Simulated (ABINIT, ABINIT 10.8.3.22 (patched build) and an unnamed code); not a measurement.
**Excitons of LiHF2 (R-3m): kernels and approximations**

Aim: the absorption spectrum of LiHF2 (R-3m) with electron-hole interaction, and what each part of the kernel does.

Method: LDA and many-body steps on it, plane waves, in ABINIT 10.8.3.22 (patched build) and the unnamed code.

## 1. The starting structure

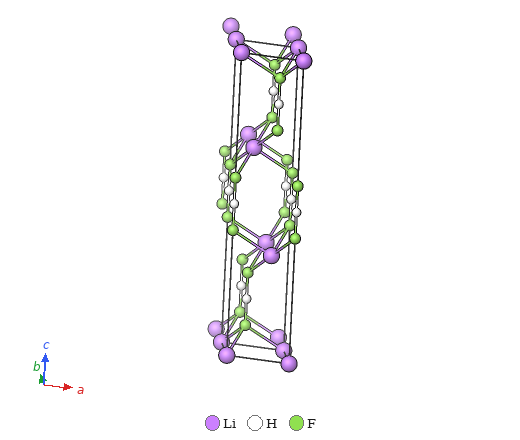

The starting structure, seen slightly off an axis (lithium purple, hydrogen white, fluorine green). 1×2×1 cells are drawn. This picture shows the conventional cell, with its axes. Bonds to atoms that aren't drawn are left out. Some periodic images of atoms are drawn too.

The cell and positions are those that the Materials Project relaxed with its own functionals (PBE, PBE+U or r2SCAN), kept fixed.

## 2. Empty states on the mesh, 4×4×4 mesh, 28 bands

This step: ABINIT 10.8.3.22 (patched build); DFT, LDA, plane waves, norm-conserving pseudopotentials.

The sums over transitions need many empty states on a uniform mesh; this step solves for them.

run.abi reads:

```
acell 3*1.0 Angstrom
rprim 
  1.466983587415 0.846963369091 4.366688724100
  -1.466983587415 0.846963369091 4.366688724100
  0.000000000000 -1.693926738182 4.366688724100
ntypat 3
znucl 3 1 9
natom 4
typat 1 2 3 3
xred 
  0.000000000000 0.000000000000 0.000000000000
  0.500000000000 0.500000000000 0.500000000000
  0.413301880000 0.413301880000 0.413301880000
  0.586698120000 0.586698120000 0.586698120000
pp_dirpath "pseudos"
pseudos "Li.upf, H.upf, F.upf"
ecut 36
ngkpt 4 4 4
nshiftk 1
shiftk 0 0 0
kptopt 1
chksymbreak 0
iscf -2
irdden 1
istwfk *1
nband 28
nbdbuf 4
tolwfr 1e-09
nstep 60
prtvol 0
indata_prefix "in"
outdata_prefix "out"
tmpdata_prefix "tmp"
```

On the command line:

```bash
abinit run.abi > log
```

Numbers of over 12 decimals in the logs are rounded to 6 here.

The log of the run:

```text
.Version 10.8.3.22 of ABINIT. v10.8.2 released Aug 2026.

 Symmetries : space group R-3 m (#166); Bravais hR (rhombohedral)
[... echo of the input left out ...]
== DATASET  1 ==================================================================
-   mpi_nproc: 1, omp_nthreads: -1 (-1 if OMP is not activated)

--- !DatasetInfo
iteration_state: {dtset: 1, }
dimensions: {natom: 4, nkpt: 13, mband: 28, nsppol: 1, nspinor: 1, nspden: 1, mpw: 2290, }
cutoff_energies: {ecut:  36.0, pawecutdg:  -1.0, }
[...]
-0.10904    0.19618    0.36890    0.51640    0.58138    0.63051    0.63051    0.77187
   0.77187    0.83396    0.92270    0.92270    0.99077    0.99077    1.03180    1.06822
   1.18728    1.19514    1.19514    1.24632
 prteigrs : prtvol=0 or 1, do not print more k-points.

== END DATASET(S) ==============================================================
================================================================================

 -outvars: echo values of variables after computation  --------
            nband          28
             nkpt          13
          spgroup         166
 [... the other variables as echoed above ...]

 Calculation completed.
```

Elapsed: 27 s, on 1 MPI rank of Arm Neoverse N1, shared host; peak memory 0.08 GiB.

This step gave:

```yaml
gap: 8.102 eV
k_of_the_valence_top: 0.5, 0.5, 0.5
k_of_the_conduction_bottom: 0, 0, 0
least_direct_gap: 8.305 eV
k_points_computed: 13
lowest_point_of_the_top_converged_band_above_the_valence_top: 28.35 eV
```

On this mesh the gap is 8.102 eV.

The density comes from a self-consistent run that is not shown.

## 3. Screening, 4×4×4 mesh, 24 bands, screening to 98 eV

The RPA dielectric matrix is built and inverted for each q.

This step: RPA screening on LDA, plane waves, norm-conserving pseudopotentials.

Changes to run.abi since step 2:

```diff
@@ -22,10 +22,11 @@
 chksymbreak 0
-iscf -2
-irdden 1
 istwfk *1
-nband 28
-nbdbuf 4
-tolwfr 1e-09
-nstep 60
-prtvol 0
+occopt 1
+irdwfk 1
+optdriver 3
+nband 24
+ecuteps 3.6
+inclvkb 2
+awtr 1
+symchi 1
 indata_prefix "in"
```

On the command line:

```bash
abinit run.abi > log
```

The log of the run:

```text
.Version 10.8.3.22 of ABINIT. v10.8.2 released Aug 2026.

 Symmetries : space group R-3 m (#166); Bravais hR (rhombohedral)
[... echo of the input left out ...]
== DATASET  1 ==================================================================
-   mpi_nproc: 1, omp_nthreads: -1 (-1 if OMP is not activated)

--- !DatasetInfo
iteration_state: {dtset: 1, }
dimensions: {natom: 4, nkpt: 13, mband: 24, nsppol: 1, nspinor: 1, nspden: 1, mpw: 2290, }
cutoff_energies: {ecut:  36.0, pawecutdg:  -1.0, }
[...]
--------------------------------------------------------------------------------
[... chi0 elements left out ...]
 For q-point:  0.000010 0.000020 0.000030
  dielectric constant =   1.8797
  dielectric constant without local fields =   1.9405

  Average fulfillment of the sum rule on Im[epsilon] for q-point    1 :     24.75  [%]
[... wings left out ...]
  q-point number  2        q = ( 0.250000, 0.000000, 0.000000) [r.l.u.]
--------------------------------------------------------------------------------
[... chi0 elements left out ...]
  Average fulfillment of the sum rule on Im[epsilon] for q-point    2 :     35.66  [%]

 [... 11 further q-points ...]
```

Elapsed: 62 s, on 1 MPI rank; peak memory 0.27 GiB.

This step gave:

```yaml
eps_infinity_with_local_fields_on_this_mesh_along_the_program_s_q_direction: 1.880
the_same_without_local_fields: 1.940
plasma_frequency: 27.61 eV
plane_waves_in_the_screening_matrix: 73
```

Local fields lower ε∞ by 3 %.

## 4. Self-energy, 4×4×4 mesh, 24 bands, screening to 98 eV

The self-energy is evaluated for the states that the input lists, and the levels follow from it, in one-shot runs by the linearised quasiparticle equation.

This step: G0W0 on LDA, plane waves, norm-conserving pseudopotentials.

Changes to run.abi since step 3:

```diff
@@ -25,8 +25,17 @@
 irdwfk 1
-optdriver 3
+optdriver 4
 nband 24
+gwcalctyp 0
+ecutsigx 36
+symsigma 1
+nkptgw 2
+kptgw 
+  0.5000000000 0.5000000000 0.5000000000
+  0.0000000000 0.0000000000 0.0000000000
+bdgw 
+  8 11
+  8 11
 ecuteps 3.6
-inclvkb 2
-awtr 1
-symchi 1
+irdscr 1
+ppmodel 1
 indata_prefix "in"
```

On the command line:

```bash
abinit run.abi > log
```

The log of the run:

```text
.Version 10.8.3.22 of ABINIT. v10.8.2 released Aug 2026.

 Symmetries : space group R-3 m (#166); Bravais hR (rhombohedral)
[... echo of the input left out ...]
== DATASET  1 ==================================================================
-   mpi_nproc: 1, omp_nthreads: -1 (-1 if OMP is not activated)

--- !DatasetInfo
iteration_state: {dtset: 1, }
dimensions: {natom: 4, nkpt: 13, mband: 24, nsppol: 1, nspinor: 1, nspden: 1, mpw: 2290, }
cutoff_energies: {ecut:  36.0, pawecutdg:  -1.0, }
[...]
Band     E0 <VxcDFT>   SigX SigC(E0)      Z dSigC/dE  Sig(E)    E-E0       E
[...]
10   5.338 -11.080  -6.071  -2.340   0.901  -0.110  -8.676   2.404   7.742
       11  10.038  -9.600  -3.792  -2.576   0.903  -0.107  -6.681   2.918  12.956

== END DATASET(S) ==============================================================
================================================================================

 -outvars: echo values of variables after computation  --------
           etotal      0.0000000000E+00
            nband          24
             nkpt          13
          spgroup         166
 [... the other variables as echoed above ...]

 Calculation completed.
```

The job ended after 8.8 s (1 MPI rank; peak memory 0.32 GiB).

This step gave:

- G0W0 gap on the points computed: 13.17 eV
- starting gap on the mesh: 8.102 eV
- k of the valence top: 0.5, 0.5, 0.5
- k of the conduction bottom: 0, 0, 0
- least direct G0W0 gap on the computed points: 13.41 eV

The gap on the mesh goes from 8.10 eV to 13.17 eV, a correction of +5.06 eV.

The gap opens by 5.065 eV; the next steps shift the empty bands rigidly by 5.065 eV.

## 5. Excitons

Light makes an electron and a hole together. The Bethe-Salpeter equation adds their screened attraction and their exchange, in a window of bands around the gap.

This step: Bethe-Salpeter equation on LDA with a scissors shift, plane waves, norm-conserving pseudopotentials.

Changes to run.abi since step 4:

```diff
@@ -25,17 +25,17 @@
 irdwfk 1
-optdriver 4
-nband 24
-gwcalctyp 0
-ecutsigx 36
-symsigma 1
-nkptgw 2
-kptgw 
-  0.5000000000 0.5000000000 0.5000000000
-  0.0000000000 0.0000000000 0.0000000000
-bdgw 
-  8 11
-  8 11
+optdriver 99
+bs_calctype 1
+mbpt_sciss 5.065 eV
+bs_loband 4
+nband 11
+bs_exchange_term 1
+bs_coulomb_term 11
+bs_coupling 0
+bs_algorithm 1
+bs_freq_mesh 0 19 0.1 eV
+zcut 0.15 eV
 ecuteps 3.6
+ecutwfn 18
+inclvkb 2
 irdscr 1
-ppmodel 1
 indata_prefix "in"
```

On the command line:

```bash
abinit run.abi > log
```

The log of the run:

```text
.Version 10.8.3.22 of ABINIT. v10.8.2 released Aug 2026.

 Symmetries : space group R-3 m (#166); Bravais hR (rhombohedral)
[... echo of the input left out ...]
== DATASET  1 ==================================================================
-   mpi_nproc: 1, omp_nthreads: -1 (-1 if OMP is not activated)

--- !DatasetInfo
iteration_state: {dtset: 1, }
dimensions: {natom: 4, nkpt: 13, mband: 11, nsppol: 1, nspinor: 1, nspden: 1, mpw: 813, }
cutoff_energies: {ecut:  18.0, pawecutdg:  -1.0, }
electrons: {nelect:   1.80000000E+01, charge:   0.00000000E+00, occopt:   1.00000000E+00, tsmear:   1.00000000E-02, }

 Exciton: Calculation of dielectric properties by solving the Bethe-Salpeter equation
 in frequency domain and reciprocal space on a transitions basis set.
 Based on a program developed by L. Reining, V. Olevano, F. Sottile,
 S. Albrecht, and G. Onida. Incorporated in ABINIT by M. Giantomassi.

.Using double precision arithmetic ; gwpc =  8

[... cell and pseudopotentials left out ...]
--------------------------------------------------------------------------------

 ==== K-mesh for the wavefunctions ====
 Number of points in the irreducible wedge :    13
[... list of points left out ...]
 Together with 12 symmetry operations and time-reversal symmetry
 yields    64 points in the full Brillouin Zone.

 ==== Q-mesh for the screening function ====
 Number of points in the irreducible wedge :    13
[... list of points left out ...]
 Together with 12 symmetry operations and time-reversal symmetry
 yields    64 points in the full Brillouin Zone.

 vcoul_init : cutoff-mode = AUXILIARY_FUNCTION
 q-points for optical limit:   1
     1)      0.000010    0.000020    0.000030
 setmesh: FFT mesh size selected  =    25x   25x   25
          total number of points  =        15625

 ==== Fundamental parameters for the solution of the Bethe-Salpeter equation: ====
 Algorithm: Direct diagonalization.
 Dimension of the v, W matrices,  npweps  = 73
 Cutoff for the wavefunctions,    npwwfn  = 813
 Number of k-points in the IBZ,   nkibz   = 13
 Highest empty band included,     nband   = 11
 === Spin UP ===
 Number of resonant transitions          768
 Lowest occupied state                   4
 Highest occupied state                  9
 Lowest unoccupied state                 10
 Highest unoccupied state                11
 Minimum frequency [eV]           Emin    =   0.00
 Maximum frequency [eV]           Emax    =  19.00
 Frequency step [eV]              dE      =   0.10
 Lorentzian broadening [eV]       eta     =   0.15
 RPA L0 with KS energies and KS wavefunctions
 Scissors operator energy [eV] =          5.07
 Local fields effects (v term) included
 Excitonic effects (W term) included
 Full W_GG' included
 W is read from an external SCR file
 Resonant-only calculation (Hermitian case)

 Calculating epsilon_Macro(q-->0,w), along the following directions:
 q = (  0.750215  0.000000  0.000000) [r.l.u.]
 q = (  0.000000  0.750215  0.000000) [r.l.u.]
 q = (  0.000000  0.000000  0.750215) [r.l.u.]
 q = (  0.441209 -0.441209  0.000000) [r.l.u.]
 q = (  0.254732  0.254732 -0.509464) [r.l.u.]
 q = (  1.313322  1.313322  1.313322) [r.l.u.]
 Number of electrons calculated from density =   17.9604; Expected =   18.0000
 average of density, n =  0.081757
 r_s =    1.4293
 omega_plasma =   27.5816 [eV]

. Writing resonant excitonic Hamiltonian on file out_BSR; file size=   0.00 [Gb].
 Direct diagonalization of the resonant excitonic Hamiltonian, Matrix size= 768
. Using LAPACK sequential version.
 Excitonic eigenvalues in eV up to n=   32
  11.06944  11.07670  11.34765  11.35986  11.49046  12.11937  12.12107  12.25449
  12.25646  12.55322  12.55835  12.67498  12.70545  12.71023  12.78237  12.78392
  12.92398  12.94124  13.08163  13.09337  13.09747  13.18311  13.26258  13.28251
  13.29579  13.30469  13.31264  13.31355  13.34321  13.35062  13.44165  13.52192

 First excitonic eigenvalue=   11.07 [eV]
 Last  excitonic eigenvalue=   23.81 [eV]

 GW  direct gap      13.37  0.00 [eV]
 EXC direct gap      11.07  0.00 [eV]
 EXC binding energy   2.30  0.00 [eV]

 Excitonic eigenvalues up to the GW energy gap [eV]
  1 ( 11.07  0.00)
  2 ( 11.08  0.00)
  3 ( 11.35  0.00)
  4 ( 11.36  0.00)
  5 ( 11.49  0.00)
  6 ( 12.12  0.00)
[...]
28 ( 13.31  0.00)
 29 ( 13.34  0.00)
 30 ( 13.35  0.00)

 Macroscopic dielectric function:
 omega [eV] <KS_RPA_nlf>  <GW_RPA_nlf>  <BSE>
   0.0000   1.4255   0.0000   1.3000   0.0000   1.3772   0.0000
   0.1000   1.4255   0.0001   1.3000   0.0000   1.3772   0.0001
   0.2000   1.4256   0.0002   1.3001   0.0001   1.3773   0.0001
   0.3000   1.4257   0.0003   1.3001   0.0001   1.3774   0.0002
   0.4000   1.4260   0.0004   1.3002   0.0001   1.3775   0.0003
   0.5000   1.4262   0.0005   1.3003   0.0002   1.3777   0.0003
   0.6000   1.4266   0.0006   1.3004   0.0002   1.3779   0.0004
   0.7000   1.4270   0.0006   1.3005   0.0002   1.3782   0.0004
   0.8000   1.4274   0.0007   1.3007   0.0002   1.3785   0.0005
   0.9000   1.4280   0.0008   1.3009   0.0003   1.3789   0.0006

 Writing KS-RPA macroscopic dielectric function without local fields to file: out_RPA_NLF_MDF
 Writing GW-RPA macroscopic dielectric function without local fields to file: out_GW_NLF_MDF
 Writing EXC Macroscopic dielectric function to file: out_EXC_MDF

== END DATASET(S) ==============================================================
================================================================================

 -outvars: echo values of variables after computation  --------
           etotal      0.0000000000E+00
            nband          11
             nkpt          13
          spgroup         166
 [... the other variables as echoed above ...]

 Calculation completed.
```

Run time: 2.1 min. Hardware: 1 MPI rank; peak memory 0.14 GiB.

This step gave:

* direct gap of the transition levels: 13.37 eV
* transitions in the window: 768
* first strong exciton (over a fiftieth of the strongest listed): 11.35 eV
* lowest state: 11.07 eV
* binding of the lowest state below the direct gap: 2.301 eV
* Coulomb term of one mesh cell: 1.703 eV

The binding is 1.4 times the screened Coulomb term of one mesh cell (1.70 eV), so it is not shown settled.

The lowest state lies at 11.069 eV, 2.301 eV under the direct gap.

Lines within 3 meV are set at the lowest of them, and the highest group, which the list may cut short, is left out; lines within 3 meV are set at the lowest of them, and the highest group, which the list may cut short, is left out. Lines of the exciton spectrum (strongest = 100):

| position (eV) | lines merged | oscillator strength, relative |
| --- | --- | --- |
| 11.069 | 1 | 0.7 |
| 11.077 | 1 | 0.8 |
| 11.348 | 1 | 95 |
| 11.360 | 1 | 91 |
| 11.491 | 1 | 100 |
| 12.119 | 2 | 0.0 |
| 12.255 | 2 | 8.7 |
| 12.553 | 1 | 13 |
| 12.558 | 1 | 12 |
| 12.675 | 1 | 58 |
| 12.706 | 1 | 0.1 |

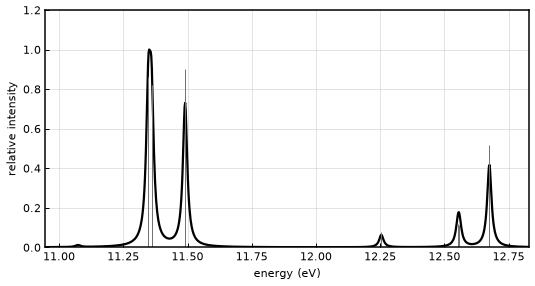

The exciton spectrum, broadened with Lorentzians of width 0.020 eV; bars mark the lines.

The ε₂ has structure finer than the step of the table below, so its rows give means over 1 eV, whole bins alone (the curve runs from 0 to 18.9 eV). Peaks (eV: height): BSE 11.4: 4.45, 12.7: 1.54, 15.2: 2.23, 16.8: 1.00; no electron-hole interaction 13.6: 0.558, 14.2: 0.643, 15.2: 1.49, 16.6: 0.997, 17.5: 1.79, 18.3: 1.96; Kohn-Sham, no shift 8.5: 0.580, 9.1: 0.663, 10.1: 1.53, 13.3: 1.95, 14.9: 1.52.

Mean over the three Cartesian directions of q; broadening 0.15 eV; transition window only. Limits: finite bands, cutoff and mesh; exciton not shown settled in the k mesh. ε₂ against photon energy; means over each step:

| photon energy (eV) | BSE | no electron-hole interaction | Kohn-Sham, no shift |
| --- | --- | --- | --- |
| 1 | 6.8e-4 | 3.2e-4 | 9.9e-4 |
| 2 | 0.00141 | 6.7e-4 | 0.00208 |
| 3 | 0.00225 | 0.00104 | 0.00338 |
| 4 | 0.00330 | 0.00145 | 0.00515 |
| 5 | 0.00471 | 0.00194 | 0.00782 |
| 6 | 0.00676 | 0.00257 | 0.0126 |
| 7 | 0.0101 | 0.00336 | 0.0240 |
| 8 | 0.0161 | 0.00445 | 0.163 |
| 9 | 0.0301 | 0.00599 | 0.445 |
| 10 | 0.0835 | 0.00844 | 0.948 |
| 11 | 1.53 | 0.0128 | 1.02 |
| 12 | 0.993 | 0.0234 | 1.14 |
| 13 | 1.14 | 0.131 | 1.65 |
| 14 | 0.567 | 0.449 | 1.08 |
| 15 | 1.38 | 0.908 | 1.16 |
| 16 | 0.559 | 1.03 | 0.484 |
| 17 | 0.864 | 1.09 | 0.192 |
| 18 | 0.652 | 1.68 | 0.114 |

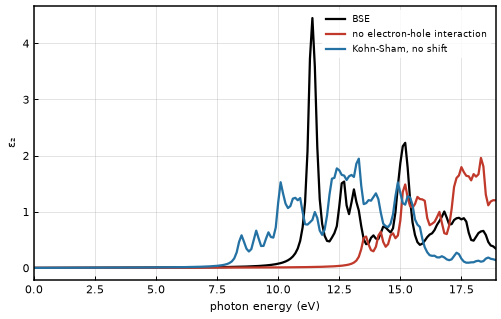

ε₂, plotted against photon energy.

## 6. Triplet (no exchange term)

Changes to run.abi since step 5:

```diff
@@ -28,5 +28,5 @@
 mbpt_sciss 5.065 eV
-bs_loband 4
+bs_loband 5
 nband 11
-bs_exchange_term 1
+bs_exchange_term 0
 bs_coulomb_term 11
@@ -34,3 +34,3 @@
 bs_algorithm 1
-bs_freq_mesh 0 19 0.1 eV
+bs_freq_mesh 0 17 0.1 eV
 zcut 0.15 eV
```

On the command line:

```bash
abinit run.abi > log
```

The log of the run:

```text
.Version 10.8.3.22 of ABINIT. v10.8.2 released Aug 2026.

 Symmetries : space group R-3 m (#166); Bravais hR (rhombohedral)
[... echo of the input left out ...]
== DATASET  1 ==================================================================
-   mpi_nproc: 1, omp_nthreads: -1 (-1 if OMP is not activated)

--- !DatasetInfo
iteration_state: {dtset: 1, }
dimensions: {natom: 4, nkpt: 13, mband: 11, nsppol: 1, nspinor: 1, nspden: 1, mpw: 813, }
cutoff_energies: {ecut:  18.0, pawecutdg:  -1.0, }
electrons: {nelect:   1.80000000E+01, charge:   0.00000000E+00, occopt:   1.00000000E+00, tsmear:   1.00000000E-02, }

 Exciton: Calculation of dielectric properties by solving the Bethe-Salpeter equation
 in frequency domain and reciprocal space on a transitions basis set.
 Based on a program developed by L. Reining, V. Olevano, F. Sottile,
 S. Albrecht, and G. Onida. Incorporated in ABINIT by M. Giantomassi.

.Using double precision arithmetic ; gwpc =  8

[... cell and pseudopotentials left out ...]
--------------------------------------------------------------------------------

 ==== K-mesh for the wavefunctions ====
 Number of points in the irreducible wedge :    13
[... list of points left out ...]
 Together with 12 symmetry operations and time-reversal symmetry
 yields    64 points in the full Brillouin Zone.

 ==== Q-mesh for the screening function ====
 Number of points in the irreducible wedge :    13
[... list of points left out ...]
 Together with 12 symmetry operations and time-reversal symmetry
 yields    64 points in the full Brillouin Zone.

 vcoul_init : cutoff-mode = AUXILIARY_FUNCTION
 q-points for optical limit:   1
     1)      0.000010    0.000020    0.000030
 setmesh: FFT mesh size selected  =    25x   25x   25
          total number of points  =        15625

[...]
average of density, n =  0.081757
 r_s =    1.4293
 omega_plasma =   27.5816 [eV]

. Writing resonant excitonic Hamiltonian on file out_BSR; file size=   0.00 [Gb].
 Direct diagonalization of the resonant excitonic Hamiltonian, Matrix size= 640
. Using LAPACK sequential version.
 Excitonic eigenvalues in eV up to n=   32
  10.99589  11.00358  11.28426  11.29745  11.42261  12.11769  12.11940  12.25144
  12.25350  12.54490  12.55026  12.64237  12.68619  12.69250  12.77994  12.78159
  12.89683  12.91015  13.05642  13.06760  13.09311  13.18760  13.25491  13.28226
  13.28697  13.28744  13.30460  13.31325  13.34151  13.34637  13.43228  13.50856

 First excitonic eigenvalue=   11.00 [eV]
 Last  excitonic eigenvalue=   20.72 [eV]

 GW  direct gap      13.37  0.00 [eV]
 EXC direct gap      11.00  0.00 [eV]
 EXC binding energy   2.37  0.00 [eV]

 Excitonic eigenvalues up to the GW energy gap [eV]
  1 ( 11.00  0.00)
  2 ( 11.00  0.00)
  3 ( 11.28  0.00)
[...]
29 ( 13.34  0.00)
 30 ( 13.35  0.00)

 Macroscopic dielectric function:
 omega [eV] <KS_RPA_nlf>  <GW_RPA_nlf>  <BSE>
   0.0000   1.4069   0.0000   1.2856   0.0000   1.3648   0.0000
   0.1000   1.4069   0.0001   1.2856   0.0000   1.3648   0.0001
   0.2000   1.4070   0.0002   1.2856   0.0001   1.3649   0.0001
[...]
0.8000   1.4088   0.0007   1.2862   0.0002   1.3662   0.0005
   0.9000   1.4094   0.0008   1.2864   0.0003   1.3665   0.0006

 Writing KS-RPA macroscopic dielectric function without local fields to file: out_RPA_NLF_MDF
 Writing GW-RPA macroscopic dielectric function without local fields to file: out_GW_NLF_MDF
 Writing EXC Macroscopic dielectric function to file: out_EXC_MDF

== END DATASET(S) ==============================================================
================================================================================

 -outvars: echo values of variables after computation  --------
           etotal      0.0000000000E+00
            nband          11
             nkpt          13
          spgroup         166
 [... the other variables as echoed above ...]

 Calculation completed.
```

It took 89 s on 1 MPI rank; peak memory 0.14 GiB.

The lowest triplet lies at 10.996 eV; without spin-orbit coupling triplets are dark, so no spectrum is read.

(Part 1 of 3 ends here.)

[Paths, hosts, dates, memory and timing lines, banners, echoed tables and standing remarks are left out of the program output.]

[Logs are printed without paths, hosts, clocks, repeated set-up lines and the standing remarks that a program may print on its own settings, such as how far it seeks lower states.]

[Runs of the session that timed out or met a known fault of the program may be left out.]

[Hosts, paths, dates, database ids (printed as entryN), source tags and the programs' standing remarks are cut or masked in the printed files.]

[G0W0 gaps are taken among the corrected bands and points alone; a level outside them can change the order at an edge.]

[Where the unnamed code stands beside ABINIT at settings called matched, ABINIT's density can come from a denser mesh and the files from another edition; pairs whose starting gaps differed by over 0.03 eV were left out, so agreement reads better than it is.]
